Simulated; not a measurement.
# AlH₅O₂SeSi: single points with varied inputs, part 2 of 2

Gaussian basis; the settings change from run to run.

**7. wB97/6-31G**

This run has a point charge of -1.00 e beside it, relativity set to none.

Contents of in.yaml:

```yaml
crystal:
  periodic: [false, false, false]
  atoms:
    - {symbol: O, position_ang: [0.748050, 1.723980, 0.769307]}
    - {symbol: Si, position_ang: [0.672235, 0.107161, 0.487657]}
    - {symbol: O, position_ang: [2.213140, -0.402359, 0.358785]}
    - {symbol: Al, position_ang: [-1.267261, -1.296327, 0.205666]}
    - {symbol: Se, position_ang: [-0.284001, -0.152048, -1.893989]}
    - {symbol: H, position_ang: [-0.062027, 2.160880, 1.040023]}
    - {symbol: H, position_ang: [2.873999, 0.227986, 0.059925]}
    - {symbol: H, position_ang: [-1.014374, -2.855153, 0.123854]}
    - {symbol: H, position_ang: [-2.633957, -0.577997, 0.572014]}
    - {symbol: H, position_ang: [-1.162703, 1.012578, -1.720244]}
basis:
  gaussian: {orbitals: 6-31G, point_charges: [{charge: -1.00, position_ang: [7.404, -0.736, -0.472]}]}
hamiltonian: {xc: {name: wB97}, pseudopotentials: {relativity: none}}
output: {forces: true}
```

Launch:

```sh
$ dft run in.yaml --threads 4 --pin off --events-out ev --progress --plain --max-ram 10444MiB
```

Standard output (excerpt; [...] marks lines left out):

```text
Functional definition: wB97
  name "wB97"
  cite "Chai & Head-Gordon, J. Chem. Phys. 128, 084106 (2008) doi:10.1063/1.2834918"
  cite "Becke, J. Chem. Phys. 107, 8554 (1997) doi:10.1063/1.475007"
[...]
  # The coefficients of nought are those of the uniform gas.
[...]
      + integral(e_c_pw_opposite_spin*poly(b97_u_opposite, 1, cos1, cos2, cos3, cos4))
1116 factors; their error is unknown
379 factors; integrals over basis functions are off by at most 1.3e-5 eV
[...]
mean field -83990.03800039 eV, -3086.5769660218 hartree, gradient 8.7e-5 eV, S^2 0.000000; 0 other end points of the search recorded, 0 dependent functions left out
[...]
reference -83990.03798799 eV, -3086.5769655661 hartree; 41, 41 occupied and 42, 42 virtual orbitals, 1116 factors
Total energy: -83990.03798799 eV, -3086.5769655661 hartree
Atom 0 at     0.748050     1.723980     0.769307 Å, force    -0.226652     2.007794     0.316730 eV/Å
Atom 1 at     0.672235     0.107161     0.487657 Å, force    -1.629683    -2.240388     0.179922 eV/Å
Atom 2 at     2.213140    -0.402359     0.358785 Å, force     1.326352    -0.456289    -0.074971 eV/Å
Atom 3 at    -1.267261    -1.296327     0.205666 Å, force    -0.051074    -0.283720     0.098587 eV/Å
Atom 4 at    -0.284001    -0.152048    -1.893989 Å, force    -0.106433    -0.005221    -0.579392 eV/Å
Atom 5 at    -0.062027     2.160880     1.040023 Å, force    -0.141897     0.776220     0.237769 eV/Å
Atom 6 at     2.873999     0.227986     0.059925 Å, force     1.127536    -0.117655    -0.133207 eV/Å
Atom 7 at    -1.014374    -2.855153     0.123854 Å, force     0.051608    -0.125321     0.059855 eV/Å
Atom 8 at    -2.633957    -0.577997     0.572014 Å, force    -0.149351     0.156131     0.052130 eV/Å
Atom 9 at    -1.162703     1.012578    -1.720244 Å, force    -0.162227     0.242304    -0.159398 eV/Å
Dipole moment:     0.052723     0.531141     0.340962 e Å
```

It took 2.8 s on 4 threads of Arm Neoverse V2, shared host.

Largest force 2.776 eV/Å, dipole 3.04 D.

**8. SVWN5/x2c-TZVPPall**

Options: coordinates scaled by 0.96, the search for lower states set to full.

Contents of in.yaml:

```yaml
crystal:
  periodic: [false, false, false]
  atoms:
    - {symbol: O, position_ang: [0.718128, 1.655021, 0.738535]}
    - {symbol: Si, position_ang: [0.645346, 0.102875, 0.468151]}
    - {symbol: O, position_ang: [2.124614, -0.386265, 0.344434]}
    - {symbol: Al, position_ang: [-1.216571, -1.244474, 0.197439]}
    - {symbol: Se, position_ang: [-0.272641, -0.145966, -1.818230]}
    - {symbol: H, position_ang: [-0.059546, 2.074445, 0.998422]}
    - {symbol: H, position_ang: [2.759039, 0.218866, 0.057528]}
    - {symbol: H, position_ang: [-0.973799, -2.740947, 0.118900]}
    - {symbol: H, position_ang: [-2.528599, -0.554877, 0.549134]}
    - {symbol: H, position_ang: [-1.116195, 0.972075, -1.651434]}
basis:
  gaussian: {orbitals: x2c-TZVPPall}
hamiltonian: {xc: {name: SVWN5}}
scf: {lower_state_search: full}
output: {forces: true}
```

The command is unchanged.

Standard output (excerpt; [...] marks lines left out):

```text
Functional definition: SVWN5
  name "SVWN5"
  cite "Dirac, Proc. Camb. Phil. Soc. 26, 376 (1930) doi:10.1017/S0305004100016108"
  cite "Slater, Phys. Rev. 81, 385 (1951) doi:10.1103/PhysRev.81.385"
  cite "Vosko, Wilk & Nusair, Can. J. Phys. 58, 1200 (1980) doi:10.1139/p80-159"
[...]
1545 factors; their error is unknown
[...]
mean field -84620.23147953 eV, -3109.7361492198 hartree, gradient 2.1e-5 eV, S^2 0.000000; 0 other end points of the search recorded, 0 dependent functions left out
[...]
reference -84620.23152380 eV, -3109.7361508468 hartree; 41, 41 occupied and 223, 223 virtual orbitals, 1545 factors
Total energy: -84620.23152380 eV, -3109.7361508468 hartree
Relativity: scalar
Atom 0 at     0.718128     1.655021     0.738535 Å, force     2.288650     0.929895    -0.363948 eV/Å
Atom 1 at     0.645346     0.102875     0.468151 Å, force    -1.719679    -1.245254     0.210366 eV/Å
Atom 2 at     2.124614    -0.386265     0.344434 Å, force     0.343142    -2.495768     0.647547 eV/Å
Atom 3 at    -1.216571    -1.244474     0.197439 Å, force    -0.004450    -0.026803     0.188082 eV/Å
Atom 4 at    -0.272641    -0.145966    -1.818230 Å, force     0.951772    -1.094682    -0.949424 eV/Å
Atom 5 at    -0.059546     2.074445     0.998422 Å, force    -2.354871     1.519087     0.853095 eV/Å
Atom 6 at     2.759039     0.218866     0.057528 Å, force     2.149467     1.747215    -0.894917 eV/Å
Atom 7 at    -0.973799    -2.740947     0.118900 Å, force     0.162627    -1.029171    -0.085703 eV/Å
Atom 8 at    -2.528599    -0.554877     0.549134 Å, force    -0.889258     0.464520     0.209558 eV/Å
Atom 9 at    -1.116195     0.972075    -1.651434 Å, force    -0.927399     1.230961     0.185345 eV/Å
Dipole moment:     0.136001     0.572306     0.029617 e Å
```

It took 2.4 s on 4 threads of Arm Neoverse V2, shared host.

Largest force 2.929 eV/Å, dipole 2.83 D.

**9. PBE/x2c-TZVPPall**

Contents of in.yaml:

```yaml
crystal:
  periodic: [false, false, false]
  atoms:
    - {symbol: O, position_ang: [0.748050, 1.723980, 0.769307]}
    - {symbol: Si, position_ang: [0.672235, 0.107161, 0.487657]}
    - {symbol: O, position_ang: [2.213140, -0.402359, 0.358785]}
    - {symbol: Al, position_ang: [-1.267261, -1.296327, 0.205666]}
    - {symbol: Se, position_ang: [-0.284001, -0.152048, -1.893989]}
    - {symbol: H, position_ang: [-0.062027, 2.160880, 1.040023]}
    - {symbol: H, position_ang: [2.873999, 0.227986, 0.059925]}
    - {symbol: H, position_ang: [-1.014374, -2.855153, 0.123854]}
    - {symbol: H, position_ang: [-2.633957, -0.577997, 0.572014]}
    - {symbol: H, position_ang: [-1.162703, 1.012578, -1.720244]}
basis:
  gaussian: {orbitals: x2c-TZVPPall}
hamiltonian: {xc: {name: PBE}}
output: {forces: true}
```

Same command.

Standard output (excerpt; [...] marks lines left out):

```text
Functional definition: PBE
  name "PBE"
  cite "Perdew, Burke & Ernzerhof, Phys. Rev. Lett. 77, 3865 (1996) doi:10.1103/PhysRevLett.77.3865"
  parent pbe
[...]
1545 factors; their error is unknown
[...]
mean field -84786.59667339 eV, -3115.8499573276 hartree, gradient 2.8e-5 eV, S^2 0.000000; 0 other end points of the search recorded, 0 dependent functions left out
[...]
reference -84786.59672194 eV, -3115.8499591119 hartree; 41, 41 occupied and 223, 223 virtual orbitals, 1545 factors
Total energy: -84786.59672194 eV, -3115.8499591119 hartree
Relativity: scalar
Atom 0 at     0.748050     1.723980     0.769307 Å, force     0.409361     0.408058     0.004806 eV/Å
Atom 1 at     0.672235     0.107161     0.487657 Å, force    -0.508696    -0.315003     0.053105 eV/Å
Atom 2 at     2.213140    -0.402359     0.358785 Å, force     0.269329    -0.506394     0.102350 eV/Å
Atom 3 at    -1.267261    -1.296327     0.205666 Å, force    -0.024638    -0.012499     0.026226 eV/Å
Atom 4 at    -0.284001    -0.152048    -1.893989 Å, force     0.115913    -0.165735    -0.235642 eV/Å
Atom 5 at    -0.062027     2.160880     1.040023 Å, force    -0.380706     0.208821     0.128326 eV/Å
Atom 6 at     2.873999     0.227986     0.059925 Å, force     0.324997     0.294134    -0.145510 eV/Å
Atom 7 at    -1.014374    -2.855153     0.123854 Å, force     0.012459    -0.114133    -0.006618 eV/Å
Atom 8 at    -2.633957    -0.577997     0.572014 Å, force    -0.088455     0.037481     0.040091 eV/Å
Atom 9 at    -1.162703     1.012578    -1.720244 Å, force    -0.129565     0.165270     0.032867 eV/Å
Dipole moment:     0.105627     0.522069     0.053949 e Å
```

Run time: 3.1 s. Hardware: 4 threads of Arm Neoverse V2, shared host.

Largest force 0.601 eV/Å, dipole 2.57 D.

**10. PBEsol/aug-cc-pVTZ**

Set apart from the defaults: D3(BJ) dispersion, high accuracy.

in.yaml: that of step 9 with these lines changed.

```diff
@@ -14,4 +14,5 @@
 basis:
-  gaussian: {orbitals: x2c-TZVPPall}
-hamiltonian: {xc: {name: PBE}}
+  gaussian: {orbitals: aug-cc-pVTZ}
+hamiltonian: {xc: {name: PBEsol}, dispersion: d3bj}
+accuracy: high
 output: {forces: true}
```

The command is unchanged.

Standard output (excerpt; [...] marks lines left out):

```text
Functional definition: PBEsol
  name "PBEsol"
  cite "Perdew et al., Phys. Rev. Lett. 100, 136406 (2008) doi:10.1103/PhysRevLett.100.136406"
  cite "Perdew, Burke & Ernzerhof, Phys. Rev. Lett. 77, 3865 (1996) doi:10.1103/PhysRevLett.77.3865"
  parent pbesol
[...]
5627 factors; integrals over basis functions are off by at most 4.7e-9 eV
[...]
mean field -83899.00787840 eV, -3083.2316707411 hartree, gradient 9.4e-8 eV, S^2 0.000000; 0 other end points of the search recorded, 0 dependent functions left out
[...]
reference -83899.00788643 eV, -3083.2316710363 hartree; 41, 41 occupied and 325, 325 virtual orbitals, 5627 factors
Total energy: -83899.13197548 eV, -3083.2362312248 hartree
Atom 0 at     0.748050     1.723980     0.769307 Å, force     0.546261     0.345946    -0.053573 eV/Å
Atom 1 at     0.672235     0.107161     0.487657 Å, force    -0.622043    -0.384573    -0.021808 eV/Å
Atom 2 at     2.213140    -0.402359     0.358785 Å, force     0.185244    -0.573833     0.136610 eV/Å
Atom 3 at    -1.267261    -1.296327     0.205666 Å, force     0.061358     0.055640    -0.025691 eV/Å
Atom 4 at    -0.284001    -0.152048    -1.893989 Å, force     0.150045    -0.210563    -0.092058 eV/Å
Atom 5 at    -0.062027     2.160880     1.040023 Å, force    -0.495774     0.272075     0.169034 eV/Å
Atom 6 at     2.873999     0.227986     0.059925 Å, force     0.418726     0.388848    -0.188176 eV/Å
Atom 7 at    -1.014374    -2.855153     0.123854 Å, force     0.044320    -0.180885    -0.017225 eV/Å
Atom 8 at    -2.633957    -0.577997     0.572014 Å, force    -0.141784     0.095203     0.045571 eV/Å
Atom 9 at    -1.162703     1.012578    -1.720244 Å, force    -0.146353     0.192143     0.047316 eV/Å
Dipole moment:     0.075794     0.510242     0.061498 e Å
```

It took 48 s on 4 threads of Arm Neoverse V2, shared host; peak memory 4.5 GiB.

Largest force 0.732 eV/Å, dipole 2.50 D.

**11. The runs in one table**

```tsv
level	charge	multiplicity	geometry	functions	energy (eV)	time
revPBE/STO-3G	1	2	relaxed	51	-83031.048	1.4 s
revPBE0/def2-mTZVPP	0	1	relaxed	158	-83995.868	2.3 s
wB97X/def2-SVP	0	1	shaken	121	-83980.069	4.3 s
B3LYP/STO-3G	0	1	relaxed	51	-83046.857	1.9 s
B3LYP/ANO-RCC-VTZP	0	1	relaxed	241	-84811.205	13 s
wB97/6-31G	0	1	relaxed, point charge	83	-83990.038	2.8 s
SVWN5/x2c-TZVPPall	0	1	scaled	264	-84620.232	2.4 s
PBE/x2c-TZVPPall	0	1	relaxed	264	-84786.597	3.1 s
PBEsol/aug-cc-pVTZ	0	1	relaxed	366	-83899.132	48 s
```

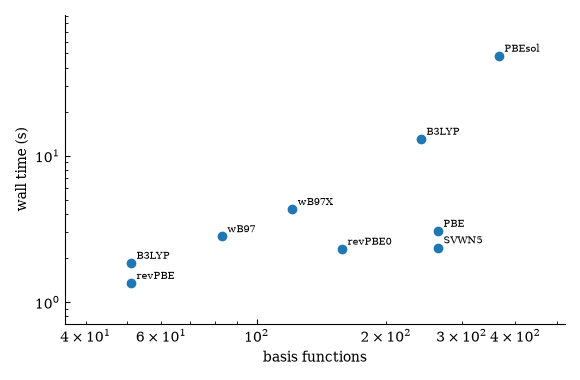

Wall time against the number of basis functions (shared host).

**12. Outcome**

This closing draws on all 2 parts.

| quantity | value |
| --- | --- |
| runs | 9 |
| quickest | revPBE/STO-3G, 1.4 s |
| slowest | PBEsol/aug-cc-pVTZ, 48 s |
| spread of total energies, same state and geometry | 1764.3 eV |
| dipole, same state and geometry | 2.37 to 3.00 D |

**Reading.** PBEsol/aug-cc-pVTZ took 36 times as long as revPBE/STO-3G. The jobs differ in tasks and options as well as level. The totals spread over 1764 eV; they can't be compared across methods or bases. Some of these runs are scalar-relativistic and others not, which shifts the totals of all-electron atoms past neon by eV; core potentials, where a basis has them, take the core out of the total altogether. At the PBE0-D4/def2-TZVP geometry and in the same state, runs without warnings or point charges leave forces up to 3.71 eV/Å (B3LYP/STO-3G). At that geometry and state the dipole changes by 27 % between the lowest and highest value.
